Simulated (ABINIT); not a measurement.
**Positron calculation of LaIr₂Si₂ (part 1 of 2)**

LaIr₂Si₂ (5 atoms in the cell), computed with Kohn-Sham DFT of a periodic cell, LDA, JTH PAW LDA v2.0, no spin polarisation (ABINIT 10.8.3).

The structure derives from an entry of the Crystallography Open Database.

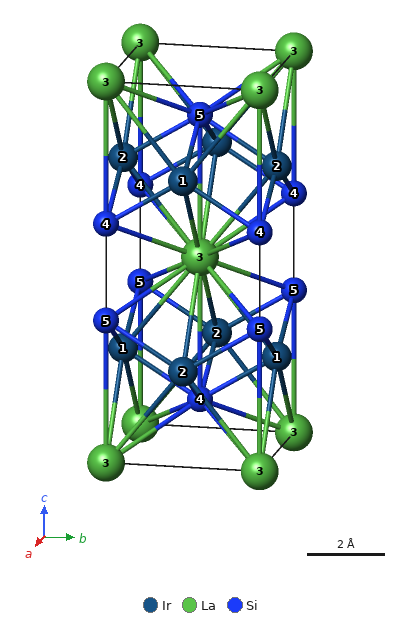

**Figure 1.** The structure as given in the input (ball-and-stick view of the cell 2 times as large as that of the calculation, set on its symmetry axes, seen slightly off an axis; atoms are numbered from 1 in the order of the input). An atom can appear more than once, as a periodic image.

## Input
```
# Datasets
ndtset 2

# Pseudopotentials
pp_dirpath "./"
pseudos "Ir.LDA_PW-JTH.xml, La.LDA_PW-JTH.xml, Si.LDA_PW-JTH.xml"

# Structure
acell 5.8852182627 5.8852182627 5.8852182627 Angstrom
rprim
    -0.3478205750     0.3478205750     0.8706558995
     0.3478205750    -0.3478205750     0.8706558995
     0.3478205750     0.3478205750    -0.8706558995
ntypat 3
znucl 77 57 14
natom 5
typat 1 1 2 3 3
xred
            1/4            3/4            1/2
            3/4            1/4            1/2
            0.0            0.0            0.0
   0.6270000000   0.6270000000            0.0
   0.3730000000   0.3730000000            0.0

# Plane-wave basis
ecut 15.0
pawecutdg 30.0

# Exchange and correlation
ixc 7

# SCF cycle
nstep 80

# Output
iomode 3
prteig 0
prtebands 0
prtwf 0

# Dataset 1: electrons
kptopt1 1
ngkpt1 6 6 6
nshiftk1 1
shiftk1 0.0 0.0 0.0
nband1 33
occopt1 3
tsmear1 0.1 eV
tolvrs1 1.0e-10
prtden1 1

# Dataset 2: positron in the electrons' density
positron2 1
ixcpositron2 11
getden2 1
kptopt2 0
nkpt2 1
kpt2 0.0 0.0 0.0
nband2 1
occopt2 2
occ2 1.0
posocc2 1.0
toldfe2 1.0e-7
nline2 10
nnsclo2 2
optforces2 0
optstress2 0
prtden2 0
```

Launch command:
```bash
abinit run.abi > log 2>&1
```

## Output
```
.Version 10.8.3 of ABINIT
 DATASET    1 : space group I4/m m m (#139); Bravais tI (body-center tetrag.)
================================================================================
 Values of the parameters that define the memory need for DATASET  1.
     intxc =       0    ionmov =       0      iscf =      17    lmnmax =      32
     lnmax =       8     mgfft =      40  mpssoang =       4    mqgrid =    3001
     natom =       5  nloc_mem =       2    nspden =       1   nspinor =       1
    nsppol =       1      nsym =      16    n1xccc =       1    ntypat =       3
    occopt =       3   xclevel =       1
       mpw =        1618          nfft =       64000          nkpt =          30
 PAW method is used; the additional fine FFT grid is defined by:
   mgfftf=        60    nfftf =    216000
================================================================================
================================================================================

 DATASET    2 : space group I4/m m m (#139); Bravais tI (body-center tetrag.)
================================================================================
 Values of the parameters that define the memory need for DATASET  2.
     intxc =       0    ionmov =       0      iscf =      17    lmnmax =      32
     lnmax =       8     mgfft =      40  mpssoang =       4    mqgrid =    3001
     natom =       5  nloc_mem =       2    nspden =       1   nspinor =       1
    nsppol =       1      nsym =      16    n1xccc =       1    ntypat =       3
    occopt =       2   xclevel =       1
       mpw =         819          nfft =       64000          nkpt =           1
 PAW method is used; the additional fine FFT grid is defined by:
   mgfftf=        60    nfftf =    216000
================================================================================
================================================================================

--------------------------------------------------------------------------------
------------- Echo of variables that govern the present computation ------------
--------------------------------------------------------------------------------
 -outvars: echo values of preprocessed input variables --------
            acell      1.1121450708E+01  1.1121450708E+01  1.1121450708E+01 Bohr
              amu      1.92220000E+02  1.38905500E+02  2.80855000E+01
             ecut      1.50000000E+01 Hartree
           getden1          0
           getden2          1
              ixc           7
      ixcpositron1          1
      ixcpositron2         11
           jdtset        1    2
           kptopt1          1
           kptopt2          0
         kptrlatt        6    0    0      0    6    0      0    0    6
          kptrlen1     4.64192326E+01
          kptrlen2     3.00000000E+01
            natom           5
            nband1         33
            nband2          1
           ndtset           2
            ngfft          40      40      40
          ngfftdg          60      60      60
             nkpt1         30
             nkpt2          1
            nline1          4
            nline2         10
           nnsclo1          0
           nnsclo2          2
            nstep          80
             nsym          16
           ntypat           3
           occopt1          3
           occopt2          2
        optforces1          2
        optforces2          0
        optstress1          1
        optstress2          0
        pawecutdg      3.00000000E+01 Hartree
         positron1          0
         positron2          1
           prtden1          1
           prtden2          0
        prtebands           0
           prteig           0
            prtwf           0
            rprim     -3.4782057500E-01  3.4782057500E-01  8.7065589950E-01
                       3.4782057500E-01 -3.4782057500E-01  8.7065589950E-01
                       3.4782057500E-01  3.4782057500E-01 -8.7065589950E-01
           shiftk1     0.00000000E+00  0.00000000E+00  0.00000000E+00
           shiftk2     5.00000000E-01  5.00000000E-01  5.00000000E-01
          spgroup         139
           toldfe1     0.00000000E+00 Hartree
           toldfe2     1.00000000E-07 Hartree
           tolvrs1     1.00000000E-10
           tolvrs2     0.00000000E+00
           tsmear1     3.67493222E-03 Hartree
           tsmear2     1.00000000E-02 Hartree
            typat      1  1  2  3  3
           useylm           1
           xangst      2.0470000001E+00  1.2137056272E-16  2.5620000001E+00
                       3.8696180728E-18  2.0470000001E+00  2.5620000001E+00
                       0.0000000000E+00  0.0000000000E+00  0.0000000000E+00
                      -1.0875798893E-16  1.2458623348E-16  6.4254960003E+00
                       9.6307936837E-21  9.4065338318E-18  3.8225040002E+00
            xcart      3.8682693800E+00  2.2935712329E-16  4.8414783348E+00
                       7.3125183695E-18  3.8682693800E+00  4.8414783348E+00
                       0.0000000000E+00  0.0000000000E+00  0.0000000000E+00
                      -2.0552281307E-16  2.3543386034E-16  1.2142427664E+01
                       1.8199562437E-20  1.7775772736E-17  7.2234856756E+00
             xred      2.5000000000E-01  7.5000000000E-01  5.0000000000E-01
                       7.5000000000E-01  2.5000000000E-01  5.0000000000E-01
                       0.0000000000E+00  0.0000000000E+00  0.0000000000E+00
                       6.2700000000E-01  6.2700000000E-01  3.8662053144E-18
                       3.7300000000E-01  3.7300000000E-01  2.2999913593E-18
            znucl       77.00000   57.00000   14.00000

================================================================================

 chkinp: Checking input parameters for consistency, jdtset=   1.

 chkinp: Checking input parameters for consistency, jdtset=   2.

================================================================================
== DATASET  1 ==================================================================

--- !DatasetInfo
iteration_state: {dtset: 1, }
dimensions: {natom: 5, nkpt: 30, mband: 33, nsppol: 1, nspinor: 1, nspden: 1, mpw: 1618, }
cutoff_energies: {ecut:  15.0, pawecutdg:  30.0, }
electrons: {nelect:   4.90000000E+01, charge:   0.00000000E+00, occopt:   3.00000000E+00, tsmear:   3.67493222E-03, }
meta: {optdriver: 0, ionmov: 0, optcell: 0, iscf: 17, paral_kgb: 0, }
...

 Exchange-correlation functional for the present dataset will be:
  LDA: Perdew-Wang 92 LSD fit to Ceperley-Alder data - ixc=7
  J.P.Perdew and Y.Wang, PRB 45, 13244 (1992)

 Real(R)+Recip(G) space primitive vectors, cartesian coordinates (Bohr,Bohr^-1):
 R(1)= -3.8682694  3.8682694  9.6829567  G(1)=  0.0000000  0.1292568  0.0516371
 R(2)=  3.8682694 -3.8682694  9.6829567  G(2)=  0.1292568  0.0000000  0.0516371
 R(3)=  3.8682694  3.8682694 -9.6829567  G(3)=  0.1292568  0.1292568  0.0000000
 Unit cell volume ucvol=  5.7956400E+02 bohr^3
 Angles (23,13,12)=  1.39291861E+02  1.39291861E+02  5.89301022E+01 degrees

 Coarse grid specifications (used for wave-functions):

 getcut: wavevector=  0.0000  0.0000  0.0000  ngfft=  40  40  40
         ecut(hartree)=     15.000   => boxcut(ratio)=   2.06331

 Fine grid specifications (used for densities):

 getcut: wavevector=  0.0000  0.0000  0.0000  ngfft=  60  60  60
         ecut(hartree)=     30.000   => boxcut(ratio)=   2.18853

--- Pseudopotential description ------------------------------------------------
- pspini: atom type   1  psp file is ./Ir.LDA_PW-JTH.xml
 Pseudopotential format is: paw10
 basis_size (lnmax)=  6 (lmn_size= 18), orbitals=   0   0   1   1   2   2
 Spheres core radius: rc_sph= 2.51065676
 Shapefunction is SIN type: shapef(r)=[sin(pi*r/rshp)/(pi*r/rshp)]**2
 Radius for shape functions =  2.20407242
 Compensation charge density is not taken into account in XC energy/potential

- pspini: atom type   2  psp file is ./La.LDA_PW-JTH.xml
 Pseudopotential format is: paw10
 basis_size (lnmax)=  8 (lmn_size= 32), orbitals=   0   0   1   1   2   2   3   3
 Spheres core radius: rc_sph= 2.51647158
 Shapefunction is SIN type: shapef(r)=[sin(pi*r/rshp)/(pi*r/rshp)]**2
 Radius for shape functions =  1.95079210
 Compensation charge density is not taken into account in XC energy/potential

- pspini: atom type   3  psp file is ./Si.LDA_PW-JTH.xml
 Pseudopotential format is: paw10
 basis_size (lnmax)=  4 (lmn_size=  8), orbitals=   0   0   1   1
 Spheres core radius: rc_sph= 1.90944987
 Shapefunction is BESSEL type: shapef(r,l)=aa(1,l)*jl(q(1,l)*r)+aa(2,l)*jl(q(2,l)*r)
 Radius for shape functions =  1.60149249
 Compensation charge density is not taken into account in XC energy/potential

   6.86292357E+03                                ecore*ucvol(ha*bohr**3)
--------------------------------------------------------------------------------

================================================================================

--- !BeginCycle
iteration_state: {dtset: 1, }
solver: {iscf: 17, nstep: 80, nline: 4, wfoptalg: 10, }
tolerances: {tolvrs: 1.00E-10, }
...

     iter   Etot(hartree)      deltaE(h)  residm     nres2
 ETOT  1  -189.97034866818    -1.900E+02 2.299E+01 5.620E+02
 ETOT  2  -197.41237794110    -7.442E+00 1.102E+00 4.474E+02
 ETOT  3  -195.70519277822     1.707E+00 8.341E-02 1.188E+02
 ETOT  4  -195.53811891538     1.671E-01 3.698E-02 7.140E+01
 ETOT  5  -195.35452567357     1.836E-01 1.338E-02 4.069E+01
 ETOT  6  -195.18614982079     1.684E-01 1.906E-02 1.078E+01
 ETOT  7  -195.13586610364     5.028E-02 7.076E-02 1.328E+00
 ETOT  8  -195.13225808862     3.608E-03 1.021E-01 1.355E-01
 ETOT  9  -195.13238739080    -1.293E-04 6.759E-02 1.436E-02
 ETOT 10  -195.13268844154    -3.011E-04 5.541E-02 9.947E-03
 ETOT 11  -195.13278824470    -9.980E-05 6.608E-03 1.335E-03
 ETOT 12  -195.13286184882    -7.360E-05 3.754E-03 8.180E-04
 ETOT 13  -195.13289334189    -3.149E-05 2.554E-03 9.721E-05
 ETOT 14  -195.13291243245    -1.909E-05 2.106E-03 1.091E-04
 ETOT 15  -195.13292279978    -1.037E-05 7.886E-04 2.735E-05
 ETOT 16  -195.13292902332    -6.224E-06 9.014E-04 1.886E-05
 ETOT 17  -195.13293284417    -3.821E-06 5.522E-04 7.657E-06
 ETOT 18  -195.13293526300    -2.419E-06 4.501E-04 2.960E-06
 ETOT 19  -195.13293683899    -1.576E-06 2.094E-04 2.431E-06
 ETOT 20  -195.13293788122    -1.042E-06 1.959E-04 5.026E-07
 ETOT 21  -195.13293858371    -7.025E-07 3.805E-04 9.089E-07
 ETOT 22  -195.13293906173    -4.780E-07 1.282E-03 1.213E-07
 ETOT 23  -195.13293939823    -3.365E-07 1.085E-03 3.399E-07
 ETOT 24  -195.13293962355    -2.253E-07 1.958E-03 3.721E-08
 ETOT 25  -195.13293977963    -1.561E-07 5.900E-04 1.238E-07
 ETOT 26  -195.13293988786    -1.082E-07 1.008E-03 1.824E-08
 ETOT 27  -195.13293996366    -7.580E-08 1.794E-04 3.311E-08
 ETOT 28  -195.13294001698    -5.332E-08 2.617E-04 1.705E-08
 ETOT 29  -195.13294005476    -3.778E-08 1.606E-04 1.672E-08
 ETOT 30  -195.13294008157    -2.681E-08 2.348E-04 7.356E-09
 ETOT 31  -195.13294010069    -1.911E-08 3.398E-04 1.338E-09
 ETOT 32  -195.13294011429    -1.361E-08 7.890E-04 5.436E-09
 ETOT 33  -195.13294012401    -9.716E-09 6.931E-04 3.861E-10
 ETOT 34  -195.13294013095    -6.946E-09 1.192E-03 2.961E-09
 ETOT 35  -195.13294013593    -4.979E-09 6.219E-04 2.480E-10
 ETOT 36  -195.13294013950    -3.571E-09 9.129E-04 1.804E-09
 ETOT 37  -195.13294014208    -2.573E-09 3.599E-04 9.086E-11

 At SCF step   37       nres2   =  9.09E-11 < tolvrs=  1.00E-10 =>converged.

 Cartesian components of stress tensor (hartree/bohr^3)
  sigma(1 1)=  9.30905471E-05  sigma(3 2)=  0.00000000E+00
  sigma(2 2)=  9.30905471E-05  sigma(3 1)=  0.00000000E+00
  sigma(3 3)=  8.69948319E-05  sigma(2 1)=  0.00000000E+00

--- !ResultsGS
iteration_state: {dtset: 1, }
comment   : Summary of ground state results
lattice_vectors:
- [ -3.8682694,   3.8682694,   9.6829567, ]
- [  3.8682694,  -3.8682694,   9.6829567, ]
- [  3.8682694,   3.8682694,  -9.6829567, ]
lattice_lengths: [  11.12145,   11.12145,   11.12145, ]
lattice_angles: [139.292, 139.292,  58.930, ] # degrees, (23, 13, 12)
lattice_volume:   5.7956400E+02
convergence: {deltae: -2.573E-09, res2:  9.086E-11, residm:  3.599E-04, diffor: null, }
etotal    :  -1.95132940E+02
entropy   :   0.00000000E+00
fermie    :   3.58729861E-01
cartesian_stress_tensor: # hartree/bohr^3
- [  9.30905471E-05,   0.00000000E+00,   0.00000000E+00, ]
- [  0.00000000E+00,   9.30905471E-05,   0.00000000E+00, ]
- [  0.00000000E+00,   0.00000000E+00,   8.69948319E-05, ]
pressure_GPa:  -2.6790E+00
xred      :
- [  2.5000E-01,   7.5000E-01,   5.0000E-01, Ir]
- [  7.5000E-01,   2.5000E-01,   5.0000E-01, Ir]
- [  0.0000E+00,   0.0000E+00,   0.0000E+00, La]
- [  6.2700E-01,   6.2700E-01,   3.8662E-18, Si]
- [  3.7300E-01,   3.7300E-01,   2.3000E-18, Si]
cartesian_forces: # hartree/bohr
- [  5.54692736E-30,   4.64962558E-30,   1.46644220E-30, ]
- [ -1.69263105E-30,  -1.16241428E-30,   2.44407034E-30, ]
- [ -1.28476861E-30,  -1.16241428E-30,  -0.00000000E+00, ]
- [ -5.88294746E-19,  -5.88294746E-19,   2.23608045E-03, ]
- [  5.88294746E-19,   5.88294746E-19,  -2.23608045E-03, ]
force_length_stats: {min:   1.73258112E-30, max:   2.23608045E-03, mean:   8.94432182E-04, }
...

 Integrated electronic density in atomic spheres:
 ------------------------------------------------
 Atom  Sphere_radius  Integrated_density
    1        2.51066         13.71024960
    2        2.51066         13.71024960
    3        2.51647          7.98046827
    4        1.90945          1.59805072
    5        1.90945          1.59805072

================================================================================

 ----iterations are completed or convergence reached----
```

The ABINIT run behind this (5 atoms in its input) needed 2.9 min (wall time) on one thread of Intel Xeon 6975P-C (Granite Rapids). The host was shared, so the time is rough.
